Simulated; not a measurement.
# Run report: C$_{3}$H$_{3}$F$_{3}$O, molecular dynamics

System: C$_{3}$H$_{3}$F$_{3}$O.
Method: UKS r2SCAN/def2-SVP.

The geometry comes from this level: PBE0-D4/def2-TZVP. Figures and captions count atoms from 1; the log counts them from 0 in places.

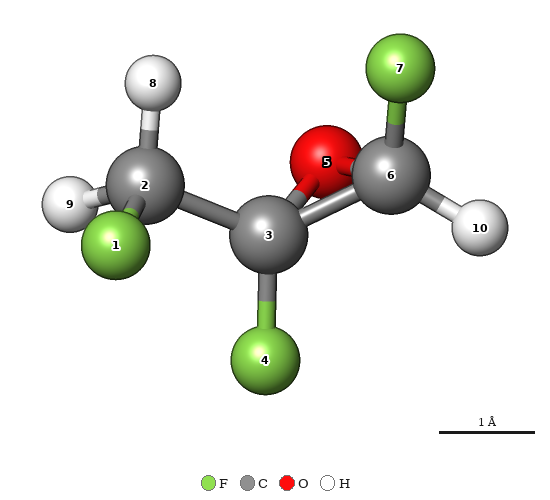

Fig. 1: The starting structure (ball-and-stick view, seen at a tilt; atoms are numbered from 1 in the order of the input). Bond lengths as drawn: C–C 1.45 to 1.50 Å, C–F 1.34 to 1.37 Å, C–H 1.09 Å and C–O 1.40 Å.

Key numbers:

| quantity | value |
| --- | --- |
| outcome | finished |
| mean temperature over the second half | 206 K |
| trajectory | 20 steps, 10 fs |
| ensemble | nvt_nose_hoover |
| temperature in the input | 500 K |
| time step | 0.5 fs |
| potential energy (last step) | −13339.3927 eV |
| SCF solution under orbital rotations (last step) | stable |
| largest force (length of the vector) (last step) | 1.707 eV/Å |
| dipole moment (last step) | 0.34 D |
| hardware | 4 threads of Intel Xeon @ 2.50GHz, 180 GiB of memory available, shared host |
| wall time | 1.9 min (CPU time 7 min) |
| peak memory | 0.52 GiB |

So short a trajectory is not equilibrated. The mean temperature stays far from the 500 K of the thermostat over the second half: the run isn't equilibrated.

Input:
```yaml
crystal:
  periodic: [false, false, false]
  atoms:
    - {symbol: F, position_ang: [-1.860125, 0.025176, 1.083540]}
    - {symbol: C, position_ang: [-1.108790, 0.560118, 0.067631]}
    - {symbol: C, position_ang: [-0.030786, -0.400679, -0.324789]}
    - {symbol: F, position_ang: [-0.516645, -1.575434, -0.766498]}
    - {symbol: O, position_ang: [1.009692, 0.121731, -1.102504]}
    - {symbol: C, position_ang: [1.332414, -0.359548, 0.168976]}
    - {symbol: F, position_ang: [1.706193, 0.577547, 1.054908]}
    - {symbol: H, position_ang: [-0.658059, 1.495357, 0.403063]}
    - {symbol: H, position_ang: [-1.758080, 0.743980, -0.793681]}
    - {symbol: H, position_ang: [1.967385, -1.239448, 0.212456]}
basis:
  gaussian: {orbitals: def2-SVP}
magnetization: {spin_polarized: true, initial_magnetization: 0}
hamiltonian: {xc: {name: r2SCAN}}
md: {timestep: 0.5 fs, n_steps: 20, ensemble: nvt_nose_hoover, temperature: 500, initial_velocities: maxwell_boltzmann, seed: 397}
```

Command:
```bash
dft run in.yaml --threads 4 --pin off --events-out ev --progress --plain --max-ram 10444MiB
```

Log:
```
Functional definition: r2SCAN
  name "r2SCAN"
  cite "Furness, Kaplan, Ning, Perdew & Sun, J. Phys. Chem. Lett. 11, 8208 (2020) doi:10.1021/acs.jpclett.0c02405"
  cite "Furness, Kaplan, Ning, Perdew & Sun, J. Phys. Chem. Lett. 11, 9248 (2020) doi:10.1021/acs.jpclett.0c03077"
  parent r2scan
  parameter k0 = 0.174
  parameter k1 = 0.065
  parameter a1 = 4.9479
  exchange = r2scan_x(k0 = k0, k1 = k1, a1 = a1)
  correlation = r2scan_c
1235 factors; their error is unknown
mean field evaluation 1: about -13336.5196 eV, gradient 2.9e1 eV
mean field evaluation 2: about -13334.7844 eV, gradient 3.7e1 eV
mean field evaluation 4: about -13339.6079 eV, gradient 1.7e0 eV
mean field evaluation 8: about -13339.6241 eV, gradient 5.1e-2 eV
mean field evaluation 16: about -13339.5382 eV, gradient 1.8e-4 eV
mean field -13339.53819326 eV, -490.2189867386 hartree, gradient 2.3e-5 eV, S^2 0.000000; 0 other end points of the search recorded, 0 dependent functions left out
the calculation of the forces begins
reference -13339.53820035 eV, -490.2189869993 hartree; 28, 28 occupied and 85, 85 virtual orbitals, 1235 factors
md step     0: t =     0.00 fs  T =   500.0 K  F+E_penalty+E_count = -13339.53819326 eV  E_kin = 0.517040 eV  conserved = -13339.02115326 eV  (32 SCF iters)
these checks for a lower state are left out or cut short: starts, cluster_reference, orbital_swaps, neighbouring_geometries, increment
1235 factors; their error is unknown
mean field -13339.52008444 eV, -490.2183212517 hartree, gradient 1.3e-5 eV, S^2 0.000000; 0 other end points of the search recorded, 0 dependent functions left out
[... from here on the field's lines of each further geometry are left out, up to the last ...]
md step     1: t =     0.50 fs  T =   482.6 K  F+E_penalty+E_count = -13339.52008444 eV  E_kin = 0.499067 eV  conserved = -13339.02101705 eV  (34 SCF iters)
md step     2: t =     1.00 fs  T =   439.4 K  F+E_penalty+E_count = -13339.47461038 eV  E_kin = 0.454339 eV  conserved = -13339.02027243 eV  (35 SCF iters)
md step     3: t =     1.50 fs  T =   381.7 K  F+E_penalty+E_count = -13339.41390188 eV  E_kin = 0.394725 eV  conserved = -13339.01918127 eV  (34 SCF iters)
md step     4: t =     2.00 fs  T =   325.6 K  F+E_penalty+E_count = -13339.35500584 eV  E_kin = 0.336743 eV  conserved = -13339.01827471 eV  (35 SCF iters)
md step     5: t =     2.50 fs  T =   284.3 K  F+E_penalty+E_count = -13339.31192426 eV  E_kin = 0.293942 eV  conserved = -13339.01800600 eV  (35 SCF iters)
md step     6: t =     3.00 fs  T =   261.7 K  F+E_penalty+E_count = -13339.28894364 eV  E_kin = 0.270587 eV  conserved = -13339.01839721 eV  (34 SCF iters)
md step     7: t =     3.50 fs  T =   252.6 K  F+E_penalty+E_count = -13339.28020618 eV  E_kin = 0.261201 eV  conserved = -13339.01906725 eV  (34 SCF iters)
md step     8: t =     4.00 fs  T =   247.3 K  F+E_penalty+E_count = -13339.27521645 eV  E_kin = 0.255723 eV  conserved = -13339.01958349 eV  (35 SCF iters)
md step     9: t =     4.50 fs  T =   237.6 K  F+E_penalty+E_count = -13339.26535354 eV  E_kin = 0.245730 eV  conserved = -13339.01974633 eV  (35 SCF iters)
md step    10: t =     5.00 fs  T =   220.3 K  F+E_penalty+E_count = -13339.24719266 eV  E_kin = 0.227757 eV  conserved = -13339.01959637 eV  (34 SCF iters)
md step    11: t =     5.50 fs  T =   196.5 K  F+E_penalty+E_count = -13339.22225765 eV  E_kin = 0.203189 eV  conserved = -13339.01927005 eV  (34 SCF iters)
md step    12: t =     6.00 fs  T =   170.7 K  F+E_penalty+E_count = -13339.19513423 eV  E_kin = 0.176492 eV  conserved = -13339.01888415 eV  (34 SCF iters)
md step    13: t =     6.50 fs  T =   148.4 K  F+E_penalty+E_count = -13339.17167647 eV  E_kin = 0.153457 eV  conserved = -13339.01850342 eV  (34 SCF iters)
md step    14: t =     7.00 fs  T =   135.4 K  F+E_penalty+E_count = -13339.15786976 eV  E_kin = 0.140026 eV  conserved = -13339.01816946 eV  (35 SCF iters)
md step    15: t =     7.50 fs  T =   136.8 K  F+E_penalty+E_count = -13339.15901915 eV  E_kin = 0.141452 eV  conserved = -13339.01793800 eV  (35 SCF iters)
md step    16: t =     8.00 fs  T =   156.0 K  F+E_penalty+E_count = -13339.17875969 eV  E_kin = 0.161294 eV  conserved = -13339.01789102 eV  (36 SCF iters)
md step    17: t =     8.50 fs  T =   193.5 K  F+E_penalty+E_count = -13339.21774516 eV  E_kin = 0.200130 eV  conserved = -13339.01811123 eV  (35 SCF iters)
md step    18: t =     9.00 fs  T =   246.0 K  F+E_penalty+E_count = -13339.27242154 eV  E_kin = 0.254384 eV  conserved = -13339.01862988 eV  (34 SCF iters)
md step    19: t =     9.50 fs  T =   305.6 K  F+E_penalty+E_count = -13339.33463681 eV  E_kin = 0.315970 eV  conserved = -13339.01938694 eV  (35 SCF iters)
the calculation of the forces begins
reference -13339.39269037 eV, -490.2136396061 hartree; 28, 28 occupied and 85, 85 virtual orbitals, 1235 factors
1235 factors; their error is unknown
mean field evaluation 192: about -13339.3927 eV, gradient 5.1e-3 eV
mean field -13339.39268326 eV, -490.2136393447 hartree, gradient 1.7e-5 eV, S^2 0.000000; 1 other end points of the search recorded, 0 dependent functions left out
the calculation of the forces begins
reference -13339.39269037 eV, -490.2136396061 hartree; 28, 28 occupied and 85, 85 virtual orbitals, 1235 factors
md step    20: t =    10.00 fs  T =   361.0 K  F+E_penalty+E_count = -13339.39268326 eV  E_kin = 0.373343 eV  conserved = -13339.02022242 eV  (34 SCF iters)
```

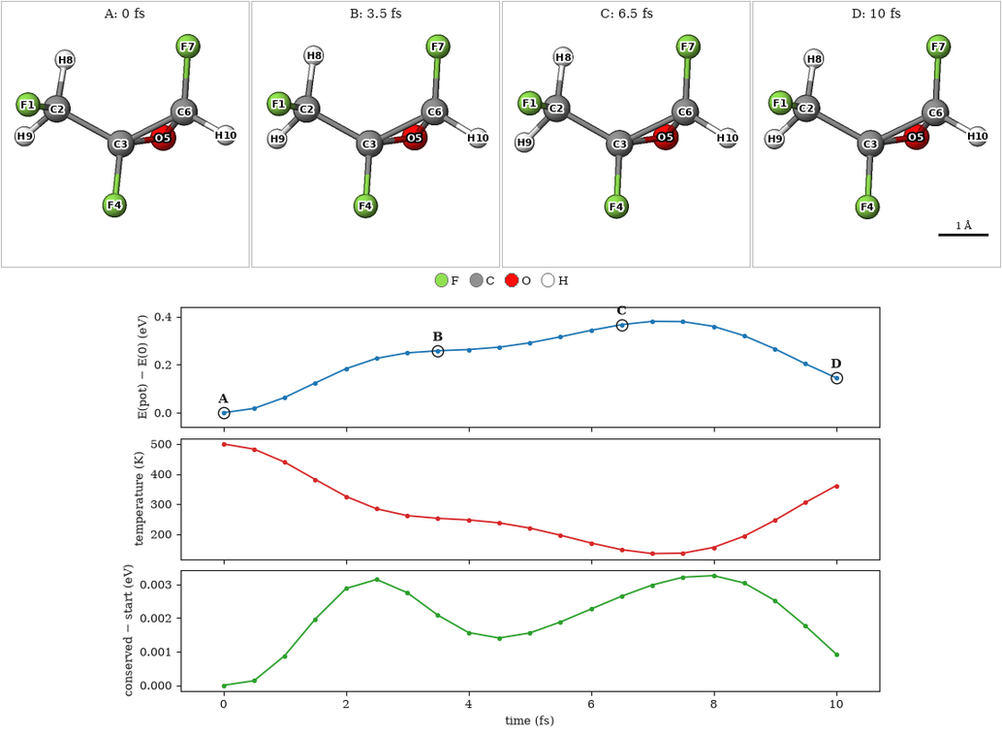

Fig. 2: Frames of the molecular dynamics (ball-and-stick, seen at a tilt) above the curves, on which the letters mark them. The trajectory kept here has 21 frames over 10 fs. The temperature starts at 500 K, ranges from 135 to 500 K and averages 206 K over the second half. The potential energy ends 0.146 eV above its first value. The conserved quantity stays within 0.0033 eV. After an unweighted best fit of the last frame on the first, the root-mean-square displacement is 0.04 Å.

```
Total energy: -13339.39269037 eV, -490.2136396061 hartree
Atom 0 at    -1.835462     0.043121     1.109326 Å, force    -0.776827    -0.470245     0.458522 eV/Å
Atom 1 at    -1.144082     0.578479     0.076043 Å, force    -0.107678    -0.609548    -1.156199 eV/Å
Atom 2 at    -0.065920    -0.392426    -0.320674 Å, force     1.554854    -0.538619    -0.452655 eV/Å
Atom 3 at    -0.493871    -1.594156    -0.808252 Å, force    -0.368738     0.647118     0.290292 eV/Å
Atom 4 at     1.043194     0.110401    -1.073512 Å, force    -0.935488     0.025072    -0.442843 eV/Å
Atom 5 at     1.318909    -0.390904     0.185346 Å, force    -0.612831     1.014574    -0.183008 eV/Å
Atom 6 at     1.688930     0.592701     1.029430 Å, force     0.177477    -0.194370     0.549630 eV/Å
Atom 7 at    -0.712283     1.503765     0.443023 Å, force     0.398755     0.569796    -0.340374 eV/Å
Atom 8 at    -1.800310     0.720114    -0.841739 Å, force     0.392404     0.100864     0.913345 eV/Å
Atom 9 at     1.963506    -1.258642     0.197235 Å, force     0.278073    -0.544642     0.363289 eV/Å
Dipole moment:     0.033013     0.061844    -0.014205 e Å
```

Trajectory as extended XYZ (Å, eV, eV/Å), 10 of the 21 frames kept, from step=0 to step=20:
```
10
Properties=species:S:1:pos:R:3:forces:R:3 step=0 time_fs=0.0 energy=-13339.53819 temperature=500.0
F    -1.8601    0.0252    1.0835   -0.0632  -0.1101   0.0973
C    -1.1088    0.5601    0.0676   -0.0455  -0.2032   0.2369
C    -0.0308   -0.4007   -0.3248   -0.1738   0.0545  -0.0016
F    -0.5166   -1.5754   -0.7665   -0.1292  -0.2233  -0.0500
O     1.0097    0.1217   -1.1025    0.1123   0.1658  -0.3061
C     1.3324   -0.3595    0.1690   -0.0055   0.1198   0.1186
F     1.7062    0.5775    1.0549    0.0344   0.1813   0.1522
H    -0.6581    1.4954    0.4031    0.1791   0.3029   0.0426
H    -1.7581    0.7440   -0.7937   -0.1423   0.0699  -0.3054
H     1.9674   -1.2394    0.2125    0.2336  -0.3578   0.0155
10
Properties=species:S:1:pos:R:3:forces:R:3 step=2 time_fs=1.0 energy=-13339.47461 temperature=439.4
F    -1.8560    0.0286    1.0851   -0.3151  -0.3478   0.2107
C    -1.1144    0.5611    0.0642    1.0888   0.0753   1.8072
C    -0.0421   -0.3981   -0.3239    0.7610  -0.1062  -0.0023
F    -0.5135   -1.5778   -0.7708   -0.2242  -0.1100  -0.0263
O     1.0148    0.1203   -1.0994   -0.1492   0.1532  -0.1999
C     1.3330   -0.3615    0.1731   -0.1389  -0.2623  -0.2029
F     1.7039    0.5788    1.0513    0.1226   0.1794   0.2633
H    -0.6678    1.4994    0.4522    0.0141  -0.1407  -0.5017
H    -1.7365    0.7139   -0.7722   -1.1073   0.5067  -1.4868
H     1.9763   -1.2536    0.1948   -0.0519   0.0524   0.1387
10
Properties=species:S:1:pos:R:3:forces:R:3 step=4 time_fs=2.0 energy=-13339.35501 temperature=325.6
F    -1.8520    0.0318    1.0868   -0.5469  -0.5631   0.3207
C    -1.1192    0.5621    0.0622    1.7997   0.3667   2.8679
C    -0.0529   -0.3956   -0.3231    1.6122  -0.2871  -0.0158
F    -0.5105   -1.5801   -0.7752   -0.3091   0.0100   0.0031
O     1.0198    0.1189   -1.0965   -0.3948   0.1405  -0.0994
C     1.3335   -0.3636    0.1771   -0.2492  -0.5920  -0.5099
F     1.7016    0.5801    1.0478    0.2038   0.1748   0.3678
H    -0.6774    1.5022    0.4965   -0.1019  -0.4620  -0.9998
H    -1.7254    0.6885   -0.7646   -1.7081   0.7944  -2.1999
H     1.9847   -1.2673    0.1785   -0.3057   0.4178   0.2653
10
Properties=species:S:1:pos:R:3:forces:R:3 step=7 time_fs=3.5 energy=-13339.28021 temperature=252.6
F    -1.8465    0.0361    1.0896   -0.8304  -0.8181   0.4768
C    -1.1238    0.5642    0.0633    1.2167   0.6890   2.2249
C    -0.0664   -0.3924   -0.3218    2.5998  -0.5536  -0.0794
F    -0.5063   -1.5837   -0.7817   -0.4077   0.1965   0.0592
O     1.0268    0.1170   -1.0922   -0.7137   0.1214   0.0156
C     1.3338   -0.3677    0.1822   -0.4645  -0.7774  -0.8739
F     1.6985    0.5823    1.0430    0.2977   0.1528   0.4988
H    -0.6935    1.4979    0.5442   -0.0869  -0.5206  -1.4525
H    -1.7380    0.6647   -0.7909   -1.1263   0.8326  -1.3028
H     1.9914   -1.2797    0.1591   -0.4848   0.6775   0.4331
10
Properties=species:S:1:pos:R:3:forces:R:3 step=9 time_fs=4.5 energy=-13339.26535 temperature=237.6
F    -1.8434    0.0385    1.0918   -0.9661  -0.9290   0.5607
C    -1.1256    0.5663    0.0665    0.2340   0.6489   0.8941
C    -0.0729   -0.3907   -0.3211    3.0017  -0.6923  -0.1520
F    -0.5037   -1.5859   -0.7860   -0.4503   0.3176   0.1026
O     1.0310    0.1159   -1.0893   -0.8828   0.1074   0.0544
C     1.3336   -0.3712    0.1847   -0.6591  -0.6403  -1.0129
F     1.6966    0.5838    1.0401    0.3346   0.1215   0.5615
H    -0.7054    1.4889    0.5591    0.0481  -0.2703  -1.5018
H    -1.7609    0.6588   -0.8255   -0.2227   0.7270  -0.0172
H     1.9903   -1.2803    0.1511   -0.4375   0.6096   0.5107
10
Properties=species:S:1:pos:R:3:forces:R:3 step=11 time_fs=5.5 energy=-13339.22226 temperature=196.5
F    -1.8408    0.0404    1.0943   -1.0523  -0.9821   0.6157
C    -1.1271    0.5689    0.0703   -0.6281   0.3350  -0.3743
C    -0.0770   -0.3896   -0.3204    3.1795  -0.7792  -0.2356
F    -0.5014   -1.5880   -0.7903   -0.4739   0.4281   0.1474
O     1.0347    0.1148   -1.0864   -1.0090   0.0914   0.0547
C     1.3328   -0.3752    0.1865   -0.8856  -0.3031  -1.0520
F     1.6948    0.5854    1.0375    0.3486   0.0750   0.6009
H    -0.7167    1.4774    0.5599    0.2564   0.1693  -1.3554
H    -1.7861    0.6599   -0.8604    0.5294   0.6069   1.0471
H     1.9851   -1.2751    0.1480   -0.2650   0.3589   0.5514
10
Properties=species:S:1:pos:R:3:forces:R:3 step=13 time_fs=6.5 energy=-13339.17168 temperature=148.4
F    -1.8387    0.0418    1.0971   -1.0830  -0.9708   0.6382
C    -1.1292    0.5717    0.0739   -1.1905  -0.1755  -1.3272
C    -0.0786   -0.3892   -0.3200    3.1419  -0.8088  -0.3131
F    -0.4993   -1.5899   -0.7945   -0.4790   0.5211   0.1898
O     1.0377    0.1138   -1.0835   -1.0865   0.0740   0.0126
C     1.3314   -0.3794    0.1874   -1.1083   0.1745  -0.9915
F     1.6932    0.5871    1.0351    0.3400   0.0159   0.6176
H    -0.7256    1.4676    0.5477    0.4926   0.7009  -1.0655
H    -1.8063    0.6668   -0.8856    0.9796   0.4880   1.6843
H     1.9775   -1.2666    0.1502   -0.0067  -0.0193   0.5549
10
Properties=species:S:1:pos:R:3:forces:R:3 step=16 time_fs=8.0 energy=-13339.17876 temperature=156.0
F    -1.8365    0.0430    1.1019   -1.0205  -0.8306   0.6088
C    -1.1341    0.5756    0.0771   -1.3821  -0.8466  -2.0107
C    -0.0763   -0.3897   -0.3198    2.7187  -0.7541  -0.3945
F    -0.4967   -1.5922   -0.8006   -0.4543   0.6157   0.2433
O     1.0410    0.1123   -1.0791   -1.1023   0.0482  -0.1298
C     1.3275   -0.3854    0.1874   -1.2556   0.8713  -0.7426
F     1.6912    0.5896    1.0322    0.2903  -0.0820   0.6068
H    -0.7295    1.4667    0.5114    0.7152   1.2342  -0.6024
H    -1.8189    0.6855   -0.8927    1.1362   0.3070   1.9156
H     1.9667   -1.2553    0.1633    0.3543  -0.5632   0.5056
10
Properties=species:S:1:pos:R:3:forces:R:3 step=18 time_fs=9.0 energy=-13339.27242 temperature=246.0
F    -1.8358    0.0432    1.1055   -0.9161  -0.6680   0.5485
C    -1.1387    0.5774    0.0773   -0.9812  -0.8961  -1.8525
C    -0.0720   -0.3908   -0.3201    2.2152  -0.6633  -0.4268
F    -0.4952   -1.5933   -0.8045   -0.4180   0.6446   0.2701
O     1.0424    0.1113   -1.0762   -1.0443   0.0344  -0.2720
C     1.3236   -0.3886    0.1866   -1.0739   1.0884  -0.4927
F     1.6900    0.5912    1.0307    0.2385  -0.1427   0.5825
H    -0.7240    1.4801    0.4793    0.6467   1.1040  -0.4248
H    -1.8139    0.7019   -0.8749    0.9151   0.1895   1.6211
H     1.9631   -1.2538    0.1781    0.4182  -0.6908   0.4466
10
Properties=species:S:1:pos:R:3:forces:R:3 step=20 time_fs=10.0 energy=-13339.39268 temperature=361.0
F    -1.8355    0.0431    1.1093   -0.7768  -0.4702   0.4585
C    -1.1441    0.5785    0.0760   -0.1077  -0.6095  -1.1562
C    -0.0659   -0.3924   -0.3207    1.5549  -0.5386  -0.4527
F    -0.4939   -1.5942   -0.8083   -0.3687   0.6471   0.2903
O     1.0432    0.1104   -1.0735   -0.9355   0.0251  -0.4428
C     1.3189   -0.3909    0.1853   -0.6128   1.0146  -0.1830
F     1.6889    0.5927    1.0294    0.1775  -0.1944   0.5496
H    -0.7123    1.5038    0.4430    0.3988   0.5698  -0.3404
H    -1.8003    0.7201   -0.8417    0.3924   0.1009   0.9133
H     1.9635   -1.2586    0.1972    0.2781  -0.5446   0.3633
```
